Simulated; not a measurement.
**CH₅ (doublet): the correlation ladder at distance C1–H5 along a hydrogen transfer = 1.169 Å, 6-31G**

Aim: climb from Hartree-Fock through coupled cluster and multireference methods for CH₅ (doublet) at one geometry and basis, and see what each rung misses.

The runs use an electronic-structure code, Gaussian basis; 6-31G, core rule «outside noble gas», up to 1 orbitals frozen.

Plan: UHF; CCSD(T) on ROHF; CCSD(T) on UHF; BCCD(T) on ROHF; CISD; CCSDT(Q) on ROHF; CCSDT(Q) on UHF; CCSDTQ on ROHF; CASSCF and MRCISD+Q, 3 electrons in 3 orbitals; CASSCF and NEVPT2, 3 electrons in 3 orbitals; CASSCF and MRCISD+Q, 9 electrons in 9 orbitals; CASSCF and MRCISD+Q(relaxed), 9 electrons in 9 orbitals; CASSCF and NEVPT2, 9 electrons in 9 orbitals; Full CI.

10 further runs of the same task are left out: 10 set aside as unsound or not needed.

### Step 1. What is computed

The geometry derives from fragments relaxed apart (PBE0/def2-TZVP) and kept rigid, so it is no stationary point. A hydrogen atom is moved between rigid fragments.

6 atoms, charge 0, spin multiplicity 2.

Atoms are counted from 1 here; the program's logs count them from 0.

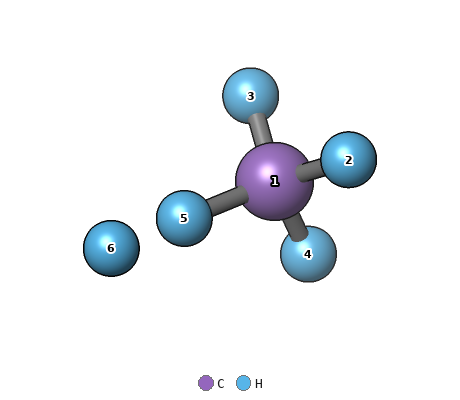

The geometry (carbon purple, hydrogen blue); atoms are numbered from 1 in the order of the file.

In the tables R marks a restricted open-shell determinant and U an unrestricted one; 'valence' is the active space of 9 electrons in 9 orbitals; 'pair' is the active space of 3 electrons in 3 orbitals; energies count from the table's Hartree-Fock row.

### Step 2. UHF

File in.yaml:

```yaml
crystal:
  periodic: [false, false, false]
  atoms:
    - {symbol: C, position_ang: [-0.129663, 0.000000, 0.000000]}
    - {symbol: H, position_ang: [-0.492868, 1.027301, 0.000000]}
    - {symbol: H, position_ang: [-0.492868, -0.513650, 0.889668]}
    - {symbol: H, position_ang: [-0.492868, -0.513650, -0.889669]}
    - {symbol: H, position_ang: [1.039337, 0.000000, 0.000000]}
    - {symbol: H, position_ang: [1.984337, 0.000000, 0.000000]}
basis:
  gaussian: {orbitals: 6-31G}
magnetization: {spin_polarized: true, initial_magnetization: 1}
hamiltonian: {xc: hf}
output: {orbitals: {seedname: orbitals}}
```

Command:

```bash
> dft run in.yaml --threads 1 --pin off --events-out ev --progress --plain --max-ram 2393MiB
```

The program printed:

```text
Functional definition: HF
  name "HF"
  cite "Fock, Z. Phys. 61, 126 (1930) doi:10.1007/BF01340294"
  parent pbe
  exchange = exact_x
  correlation = 0
287 factors; integrals over basis functions are off by at most 5.2e-4 eV
mean field evaluation 1: about -1104.8795 eV, gradient 1.2e1 eV
mean field evaluation 2: about -1104.8757 eV, gradient 1.2e1 eV
mean field evaluation 4: about -1105.7967 eV, gradient 1.7e0 eV
mean field evaluation 8: about -1105.8352 eV, gradient 4.8e-3 eV
mean field -1105.83523393 eV, -40.6386952847 hartree, gradient 1.3e-5 eV, S^2 0.769363; 0 other end points of the search recorded, 0 dependent functions left out
reference -1105.83523393 eV, -40.6386952847 hartree; 6, 5 occupied and 13, 14 virtual orbitals, 287 factors
Total energy: -1105.83523393 eV, -40.6386952847 hartree
```

It took 0.4 s on 1 thread of Arm Neoverse V1, shared host.

From the report: ⟨S²⟩ of the determinant 0.769 (pure doublet: 0.75).

### Step 3. CCSD(T) on ROHF

Edit in.yaml of step 2 so:

```diff
@@ -11,4 +11,3 @@
   gaussian: {orbitals: 6-31G}
-magnetization: {spin_polarized: true, initial_magnetization: 1}
-hamiltonian: {xc: hf}
-output: {orbitals: {seedname: orbitals}}
+magnetization: {spin_polarized: false, initial_magnetization: 1}
+correlation: {method: ccsd_t, electrons: outside_noble_gas}
```

Launched as before.

The program printed:

```text
Functional definition: HF
  name "HF"
  cite "Fock, Z. Phys. 61, 126 (1930) doi:10.1007/BF01340294"
  parent pbe
  exchange = exact_x
  correlation = 0
287 factors; integrals over basis functions are off by at most 5.2e-4 eV
mean field evaluation 1: about -1104.8843 eV, gradient 1.4e1 eV
mean field evaluation 2: about -1104.8804 eV, gradient 1.4e1 eV
mean field evaluation 4: about -1105.6177 eV, gradient 2.1e0 eV
mean field evaluation 8: about -1105.6604 eV, gradient 7.3e-3 eV
mean field evaluation 16: about -1105.6654 eV, gradient 1.6e-2 eV
mean field -1105.66044769 eV, -40.6322720090 hartree, gradient 7.7e-6 eV, S^2 0.750000; 1 other end points of the search recorded, 0 dependent functions left out
mean field evaluation 32: about -1105.8355 eV, gradient 7.0e-4 eV
1 core orbitals not correlated: weight in the atoms' cores, before any rotation towards them, 1.000 or more for the frozen orbitals, at most 0.000 for the correlated occupied ones
reference -1105.66044769 eV, -40.6322720090 hartree; 5, 4 occupied and 13, 14 virtual orbitals, 287 factors
second order -2.87597728 eV of doubles, -0.08913501 eV of singles
cycle   1  -3.35139779 eV  change   -3.8e-1 eV  update   4.5e-2
cycle   2  -3.52698716 eV  change   -1.8e-1 eV  update   1.9e-2
cycle   3  -3.54551667 eV  change   -1.9e-2 eV  update   6.2e-3
cycle   4  -3.54613286 eV  change   -6.2e-4 eV  update   2.4e-3
cycle   5  -3.54603096 eV  change    1.0e-4 eV  update   7.0e-4
cycle   6  -3.54599690 eV  change    3.4e-5 eV  update   1.7e-4
cycle   7  -3.54600064 eV  change   -3.7e-6 eV  update   4.9e-5
cycle   8  -3.54600116 eV  change   -5.2e-7 eV  update   1.7e-5
cycle   9  -3.54600457 eV  change   -3.4e-6 eV  update   6.8e-6
perturbative correction -0.05284411 eV, -0.0019419853 hartree
Total energy: -1109.25929637 eV, -40.7645272588 hartree
```

It took 0.36 s on 1 thread of Arm Neoverse V1, shared host.

From the report: correlation -3.5988 eV; T1 0.018; largest double amplitude 0.06.

### Step 4. CCSD(T) on UHF

Edit in.yaml of step 3 so:

```diff
@@ -11,3 +11,3 @@
   gaussian: {orbitals: 6-31G}
-magnetization: {spin_polarized: false, initial_magnetization: 1}
+magnetization: {spin_polarized: true, initial_magnetization: 1}
 correlation: {method: ccsd_t, electrons: outside_noble_gas}
```

Launched as before.

The program printed:

```text
Functional definition: HF
  name "HF"
  cite "Fock, Z. Phys. 61, 126 (1930) doi:10.1007/BF01340294"
  parent pbe
  exchange = exact_x
  correlation = 0
287 factors; integrals over basis functions are off by at most 5.2e-4 eV
mean field evaluation 1: about -1104.8795 eV, gradient 1.2e1 eV
mean field evaluation 2: about -1104.8757 eV, gradient 1.2e1 eV
mean field evaluation 4: about -1105.7967 eV, gradient 1.7e0 eV
mean field evaluation 8: about -1105.8352 eV, gradient 4.8e-3 eV
mean field evaluation 16: about -1105.8403 eV, gradient 4.1e-2 eV
mean field -1105.83523393 eV, -40.6386952847 hartree, gradient 4.3e-6 eV, S^2 0.769363; 1 other end points of the search recorded, 0 dependent functions left out
1 core orbitals not correlated: weight in the atoms' cores, before any rotation towards them, 1.000 or more for the frozen orbitals, at most 0.000 for the correlated occupied ones
reference -1105.83523393 eV, -40.6386952847 hartree; 5, 4 occupied and 13, 14 virtual orbitals, 287 factors
second order -2.78144637 eV of doubles, -0.00000000 eV of singles
cycle   1  -3.17128945 eV  change   -3.9e-1 eV  update   4.5e-2
cycle   2  -3.35529404 eV  change   -1.8e-1 eV  update   1.9e-2
cycle   3  -3.37307269 eV  change   -1.8e-2 eV  update   5.3e-3
cycle   4  -3.37357657 eV  change   -5.0e-4 eV  update   1.7e-3
cycle   5  -3.37379928 eV  change   -2.2e-4 eV  update   5.8e-4
cycle   6  -3.37386504 eV  change   -6.6e-5 eV  update   2.0e-4
cycle   7  -3.37388608 eV  change   -2.1e-5 eV  update   5.3e-5
cycle   8  -3.37388855 eV  change   -2.5e-6 eV  update   1.5e-5
cycle   9  -3.37388933 eV  change   -7.8e-7 eV  update   5.0e-6
perturbative correction -0.04979595 eV, -0.0018299673 hartree
Total energy: -1109.25891920 eV, -40.7645133979 hartree
```

Run time: 0.36 s. Hardware: 1 thread of Arm Neoverse V1, shared host.

From the report: ⟨S²⟩ of the determinant 0.769 (pure doublet: 0.75); correlation -3.4237 eV; T1 0.009; largest double amplitude 0.05.

### Step 5. BCCD(T) on ROHF

Edit in.yaml of step 4 so:

```diff
@@ -11,3 +11,3 @@
   gaussian: {orbitals: 6-31G}
-magnetization: {spin_polarized: true, initial_magnetization: 1}
-correlation: {method: ccsd_t, electrons: outside_noble_gas}
+magnetization: {spin_polarized: false, initial_magnetization: 1}
+correlation: {method: bccd_t, electrons: outside_noble_gas}
```

The command is unchanged.

The program printed:

```text
Functional definition: HF
  name "HF"
  cite "Fock, Z. Phys. 61, 126 (1930) doi:10.1007/BF01340294"
  parent pbe
  exchange = exact_x
  correlation = 0
287 factors; integrals over basis functions are off by at most 5.2e-4 eV
mean field evaluation 1: about -1104.8843 eV, gradient 1.4e1 eV
mean field evaluation 2: about -1104.8804 eV, gradient 1.4e1 eV
mean field evaluation 4: about -1105.6177 eV, gradient 2.1e0 eV
mean field evaluation 8: about -1105.6604 eV, gradient 7.3e-3 eV
mean field evaluation 16: about -1105.6654 eV, gradient 1.6e-2 eV
mean field -1105.66044769 eV, -40.6322720090 hartree, gradient 7.7e-6 eV, S^2 0.750000; 1 other end points of the search recorded, 0 dependent functions left out
mean field evaluation 32: about -1105.8355 eV, gradient 7.0e-4 eV
1 core orbitals not correlated: weight in the atoms' cores, before any rotation towards them, 1.000 or more for the frozen orbitals, at most 0.000 for the correlated occupied ones
reference -1105.66044769 eV, -40.6322720090 hartree; 5, 4 occupied and 13, 14 virtual orbitals, 287 factors
second order -2.87597728 eV of doubles, -0.08913501 eV of singles
cycle   1  -3.36451090 eV  change   -4.0e-1 eV  update   4.6e-2
cycle   2  -3.52908459 eV  change   -1.6e-1 eV  update   1.9e-2
cycle   3  -3.54724783 eV  change   -1.8e-2 eV  update   7.0e-3
cycle   4  -3.54723599 eV  change    1.2e-5 eV  update   3.4e-3
cycle   5  -3.54621214 eV  change    1.0e-3 eV  update   1.1e-3
cycle   6  -3.54598891 eV  change    2.2e-4 eV  update   2.5e-4
cycle   7  -3.54595387 eV  change    3.5e-5 eV  update   6.3e-5
cycle   8  -3.54594103 eV  change    1.3e-5 eV  update   1.6e-5
cycle   9  -3.54593946 eV  change    1.6e-6 eV  update   4.8e-6
perturbative correction -0.05265794 eV, -0.0019351438 hartree
Total energy: -1109.25904509 eV, -40.7645180244 hartree
```

It took 0.48 s on 1 thread of Arm Neoverse V1, shared host.

From the report: correlation -3.5986 eV; largest double amplitude 0.05.

### Step 6. CISD

Edit in.yaml of step 5 so:

```diff
@@ -12,2 +12,2 @@
 magnetization: {spin_polarized: false, initial_magnetization: 1}
-correlation: {method: bccd_t, electrons: outside_noble_gas}
+correlation: {active_space: {ras: {orbitals: [4, 1, 13], electrons: 9, max_holes: 2, max_particles: 2}, fixed_orbitals: true}}
```

Launched as before.

The program printed:

```text
Functional definition: HF
  name "HF"
  cite "Fock, Z. Phys. 61, 126 (1930) doi:10.1007/BF01340294"
  parent pbe
  exchange = exact_x
  correlation = 0
287 factors; integrals over basis functions are off by at most 5.2e-4 eV
mean field evaluation 1: about -1104.8843 eV, gradient 1.4e1 eV
mean field evaluation 2: about -1104.8804 eV, gradient 1.4e1 eV
mean field evaluation 4: about -1105.6177 eV, gradient 2.1e0 eV
mean field evaluation 8: about -1105.6604 eV, gradient 7.3e-3 eV
mean field -1105.66044769 eV, -40.6322720090 hartree, gradient 7.7e-6 eV, S^2 0.750000; 0 other end points of the search recorded, 0 dependent functions left out
reference -1105.66044769 eV, -40.6322720090 hartree; 6, 5 occupied and 13, 14 virtual orbitals, 287 factors
state -1109.05014653 eV, -40.7568411440 hartree
Total energy: -1109.05014653 eV, -40.7568411440 hartree
```

Wall time 0.56 s (1 thread of Arm Neoverse V1, shared host).

From the report: 3,916 determinants.

### Step 7. CCSDT(Q) on ROHF

Edit in.yaml of step 6 so:

```diff
@@ -12,2 +12,2 @@
 magnetization: {spin_polarized: false, initial_magnetization: 1}
-correlation: {active_space: {ras: {orbitals: [4, 1, 13], electrons: 9, max_holes: 2, max_particles: 2}, fixed_orbitals: true}}
+correlation: {method: ccsdt_q, electrons: outside_noble_gas}
```

Launched as before.

The program printed:

```text
Functional definition: HF
  name "HF"
  cite "Fock, Z. Phys. 61, 126 (1930) doi:10.1007/BF01340294"
  parent pbe
  exchange = exact_x
  correlation = 0
441 factors; integrals over basis functions are off by at most 2.5e-7 eV
mean field evaluation 1: about -1104.8843 eV, gradient 1.4e1 eV
mean field evaluation 2: about -1104.8805 eV, gradient 1.4e1 eV
mean field evaluation 4: about -1105.6178 eV, gradient 2.1e0 eV
mean field evaluation 8: about -1105.6605 eV, gradient 7.4e-3 eV
mean field evaluation 16: about -1105.6654 eV, gradient 1.6e-2 eV
mean field -1105.66050894 eV, -40.6322742600 hartree, gradient 7.8e-6 eV, S^2 0.750000; 1 other end points of the search recorded, 0 dependent functions left out
mean field evaluation 32: about -1105.8356 eV, gradient 7.0e-4 eV
1 core orbitals not correlated: weight in the atoms' cores, before any rotation towards them, 1.000 or more for the frozen orbitals, at most 0.000 for the correlated occupied ones
reference -1105.66050894 eV, -40.6322742600 hartree; 5, 4 occupied and 13, 14 virtual orbitals, 441 factors
second order -2.87602244 eV of doubles, -0.08913450 eV of singles
cycle   1  -3.35141176 eV  change   -3.8e-1 eV  update   4.9e-2
cycle   2  -3.57911398 eV  change   -2.3e-1 eV  update   2.1e-2
cycle   3  -3.60605345 eV  change   -2.7e-2 eV  update   7.3e-3
cycle   4  -3.60526759 eV  change    7.9e-4 eV  update   3.5e-3
cycle   5  -3.60607191 eV  change   -8.0e-4 eV  update   9.9e-4
cycle   6  -3.60607090 eV  change    1.0e-6 eV  update   2.9e-4
cycle   7  -3.60612758 eV  change   -5.7e-5 eV  update   1.1e-4
cycle   8  -3.60613235 eV  change   -4.8e-6 eV  update   4.3e-5
cycle   9  -3.60611644 eV  change    1.6e-5 eV  update   1.9e-5
cycle  10  -3.60612192 eV  change   -5.5e-6 eV  update   6.6e-6
cycle  11  -3.60612627 eV  change   -4.3e-6 eV  update   2.5e-6
cycle  12  -3.60612485 eV  change    1.4e-6 eV  update   6.1e-7
cycle  13  -3.60612410 eV  change    7.5e-7 eV  update   2.4e-7
perturbative correction -0.00280483 eV, -0.0001030757 hartree
Total energy: -1109.26943788 eV, -40.7648999521 hartree
```

It took 2.7 s on 1 thread of Arm Neoverse V1, shared host.

From the report: correlation -3.6089 eV; T1 0.018; largest double amplitude 0.06.

### Step 8. CCSDT(Q) on UHF

Edit in.yaml of step 7 so:

```diff
@@ -11,3 +11,3 @@
   gaussian: {orbitals: 6-31G}
-magnetization: {spin_polarized: false, initial_magnetization: 1}
+magnetization: {spin_polarized: true, initial_magnetization: 1}
 correlation: {method: ccsdt_q, electrons: outside_noble_gas}
```

Launched as before.

The program printed:

```text
Functional definition: HF
  name "HF"
  cite "Fock, Z. Phys. 61, 126 (1930) doi:10.1007/BF01340294"
  parent pbe
  exchange = exact_x
  correlation = 0
441 factors; integrals over basis functions are off by at most 2.5e-7 eV
mean field evaluation 1: about -1104.8795 eV, gradient 1.2e1 eV
mean field evaluation 2: about -1104.8757 eV, gradient 1.2e1 eV
mean field evaluation 4: about -1105.7967 eV, gradient 1.7e0 eV
mean field evaluation 8: about -1105.8353 eV, gradient 4.9e-3 eV
mean field evaluation 16: about -1105.8403 eV, gradient 4.1e-2 eV
mean field -1105.83529322 eV, -40.6386974638 hartree, gradient 4.3e-6 eV, S^2 0.769363; 1 other end points of the search recorded, 0 dependent functions left out
1 core orbitals not correlated: weight in the atoms' cores, before any rotation towards them, 1.000 or more for the frozen orbitals, at most 0.000 for the correlated occupied ones
reference -1105.83529322 eV, -40.6386974638 hartree; 5, 4 occupied and 13, 14 virtual orbitals, 441 factors
second order -2.78149161 eV of doubles, -0.00000000 eV of singles
cycle   1  -3.17130522 eV  change   -3.9e-1 eV  update   4.8e-2
cycle   2  -3.40454917 eV  change   -2.3e-1 eV  update   2.1e-2
cycle   3  -3.43068372 eV  change   -2.6e-2 eV  update   6.5e-3
cycle   4  -3.43060460 eV  change    7.9e-5 eV  update   2.8e-3
cycle   5  -3.43127500 eV  change   -6.7e-4 eV  update   8.8e-4
cycle   6  -3.43143938 eV  change   -1.6e-4 eV  update   3.3e-4
cycle   7  -3.43153830 eV  change   -9.9e-5 eV  update   1.4e-4
cycle   8  -3.43154216 eV  change   -3.9e-6 eV  update   4.5e-5
cycle   9  -3.43152580 eV  change    1.6e-5 eV  update   1.7e-5
cycle  10  -3.43152961 eV  change   -3.8e-6 eV  update   6.2e-6
cycle  11  -3.43153294 eV  change   -3.3e-6 eV  update   3.0e-6
cycle  12  -3.43153101 eV  change    1.9e-6 eV  update   8.7e-7
cycle  13  -3.43152989 eV  change    1.1e-6 eV  update   3.4e-7
cycle  14  -3.43152969 eV  change    2.0e-7 eV  update   8.2e-8
perturbative correction -0.00268059 eV, -0.0000985099 hartree
Total energy: -1109.26950350 eV, -40.7649023638 hartree
```

Wall time 2.4 s (1 thread of Arm Neoverse V1, shared host).

From the report: ⟨S²⟩ of the determinant 0.769 (pure doublet: 0.75); correlation -3.4342 eV; T1 0.008; largest double amplitude 0.06.

### Step 9. CCSDTQ on ROHF

Edit in.yaml of step 8 so:

```diff
@@ -11,3 +11,3 @@
   gaussian: {orbitals: 6-31G}
-magnetization: {spin_polarized: true, initial_magnetization: 1}
-correlation: {method: ccsdt_q, electrons: outside_noble_gas}
+magnetization: {spin_polarized: false, initial_magnetization: 1}
+correlation: {method: ccsdtq, electrons: outside_noble_gas}
```

Same command.

The program printed:

```text
Functional definition: HF
  name "HF"
  cite "Fock, Z. Phys. 61, 126 (1930) doi:10.1007/BF01340294"
  parent pbe
  exchange = exact_x
  correlation = 0
441 factors; integrals over basis functions are off by at most 2.5e-7 eV
mean field evaluation 1: about -1104.8843 eV, gradient 1.4e1 eV
mean field evaluation 2: about -1104.8805 eV, gradient 1.4e1 eV
mean field evaluation 4: about -1105.6178 eV, gradient 2.1e0 eV
mean field evaluation 8: about -1105.6605 eV, gradient 7.4e-3 eV
mean field evaluation 16: about -1105.6654 eV, gradient 1.6e-2 eV
mean field -1105.66050894 eV, -40.6322742600 hartree, gradient 7.8e-6 eV, S^2 0.750000; 1 other end points of the search recorded, 0 dependent functions left out
mean field evaluation 32: about -1105.8356 eV, gradient 7.0e-4 eV
1 core orbitals not correlated: weight in the atoms' cores, before any rotation towards them, 1.000 or more for the frozen orbitals, at most 0.000 for the correlated occupied ones
reference -1105.66050894 eV, -40.6322742600 hartree; 5, 4 occupied and 13, 14 virtual orbitals, 441 factors
second order -2.87602244 eV of doubles, -0.08913450 eV of singles
cycle   1  -3.35141176 eV  change   -3.8e-1 eV  update   4.9e-2
cycle   2  -3.58703371 eV  change   -2.4e-1 eV  update   2.1e-2
cycle   3  -3.60706837 eV  change   -2.0e-2 eV  update   7.5e-3
cycle   4  -3.60791176 eV  change   -8.4e-4 eV  update   3.6e-3
cycle   5  -3.60898191 eV  change   -1.1e-3 eV  update   1.1e-3
cycle   6  -3.60870072 eV  change    2.8e-4 eV  update   2.9e-4
cycle   7  -3.60875636 eV  change   -5.6e-5 eV  update   1.2e-4
cycle   8  -3.60880067 eV  change   -4.4e-5 eV  update   4.5e-5
cycle   9  -3.60878421 eV  change    1.6e-5 eV  update   2.2e-5
cycle  10  -3.60878250 eV  change    1.7e-6 eV  update   7.8e-6
cycle  11  -3.60878575 eV  change   -3.2e-6 eV  update   2.9e-6
cycle  12  -3.60878580 eV  change   -4.4e-8 eV  update   9.4e-7
Total energy: -1109.26929474 eV, -40.7648946919 hartree
```

Wall time 27 s (1 thread of Arm Neoverse V1, shared host); peak memory 0.29 GiB.

From the report: correlation -3.6088 eV; T1 0.018; largest double amplitude 0.06.

### Step 10. CASSCF and MRCISD+Q, 3 electrons in 3 orbitals

Edit in.yaml of step 9 so:

```diff
@@ -12,2 +12,2 @@
 magnetization: {spin_polarized: false, initial_magnetization: 1}
-correlation: {method: ccsdtq, electrons: outside_noble_gas}
+correlation: {method: fic_mrcisd_q, electrons: outside_noble_gas, active_space: {window: {electrons: 3, orbitals: 3}}}
```

Launched as before.

The program printed:

```text
Functional definition: HF
  name "HF"
  cite "Fock, Z. Phys. 61, 126 (1930) doi:10.1007/BF01340294"
  parent pbe
  exchange = exact_x
  correlation = 0
287 factors; integrals over basis functions are off by at most 5.2e-4 eV
mean field evaluation 1: about -1104.8843 eV, gradient 1.4e1 eV
mean field evaluation 2: about -1104.8804 eV, gradient 1.4e1 eV
mean field evaluation 4: about -1105.6177 eV, gradient 2.1e0 eV
mean field evaluation 8: about -1105.6604 eV, gradient 7.3e-3 eV
mean field -1105.66044769 eV, -40.6322720090 hartree, gradient 7.7e-6 eV, S^2 0.750000; 0 other end points of the search recorded, 0 dependent functions left out
reference -1105.66044769 eV, -40.6322720090 hartree; 6, 5 occupied and 13, 14 virtual orbitals, 287 factors
state -1106.24364974 eV, -40.6537042892 hartree
contracted CI cycle   1: correlation 0.00000000 eV, 0.0000000000 hartree, residual 1.38e1 eV
contracted CI cycle   2: correlation -2.73896611 eV, -0.1006551481 hartree, residual 2.65e0 eV
contracted CI cycle   3: correlation -2.85543479 eV, -0.1049352932 hartree, residual 6.14e-1 eV
contracted CI cycle   4: correlation -2.86217320 eV, -0.1051829252 hartree, residual 1.42e-1 eV
contracted CI cycle   5: correlation -2.86251281 eV, -0.1051954056 hartree, residual 4.10e-2 eV
contracted CI cycle   6: correlation -2.86253939 eV, -0.1051963824 hartree, residual 1.25e-2 eV
contracted CI cycle   7: correlation -2.86254193 eV, -0.1051964758 hartree, residual 2.85e-3 eV
contracted CI cycle   8: correlation -2.86254207 eV, -0.1051964808 hartree, residual 6.35e-4 eV
state -1106.24364974 eV, -40.6537042892 hartree; corrected -1109.24558114 eV, -40.7640232333 hartree
state -1106.09160243 eV, -40.6481166537 hartree
contracted CI cycle   1: correlation 0.00000000 eV, 0.0000000000 hartree, residual 1.39e1 eV
contracted CI cycle   2: correlation -2.85715634 eV, -0.1049985589 hartree, residual 2.75e0 eV
contracted CI cycle   3: correlation -2.98656281 eV, -0.1097541589 hartree, residual 7.14e-1 eV
contracted CI cycle   4: correlation -2.99669761 eV, -0.1101266060 hartree, residual 1.95e-1 eV
contracted CI cycle   5: correlation -2.99750100 eV, -0.1101561299 hartree, residual 6.21e-2 eV
contracted CI cycle   6: correlation -2.99758459 eV, -0.1101592019 hartree, residual 2.40e-2 eV
contracted CI cycle   7: correlation -2.99759458 eV, -0.1101595689 hartree, residual 7.87e-3 eV
contracted CI cycle   8: correlation -2.99759569 eV, -0.1101596098 hartree, residual 2.60e-3 eV
contracted CI cycle   9: correlation -2.99759581 eV, -0.1101596141 hartree, residual 8.36e-4 eV
state -1106.09160243 eV, -40.6481166537 hartree; corrected -1109.25245799 eV, -40.7642759528 hartree
state -1106.09160243 eV, -40.6481166537 hartree; corrected -1109.25245799 eV, -40.7642759528 hartree
WARN: the results are in doubt because another end's mean lies 0.152 eV lower, and its corrected mean 0.007 eV higher
Total energy: -1109.25245799 eV, -40.7642759528 hartree
In doubt: another end's mean lies 0.152 eV lower, and its corrected mean 0.007 eV higher
```

It took 0.36 s on 1 thread of Arm Neoverse V1, shared host.

From the report: 9 determinants; active occupations 1.98, 1.00, 0.02. Mind the lines of doubt at the end of the log.

(Continued in part 2 of 2.)
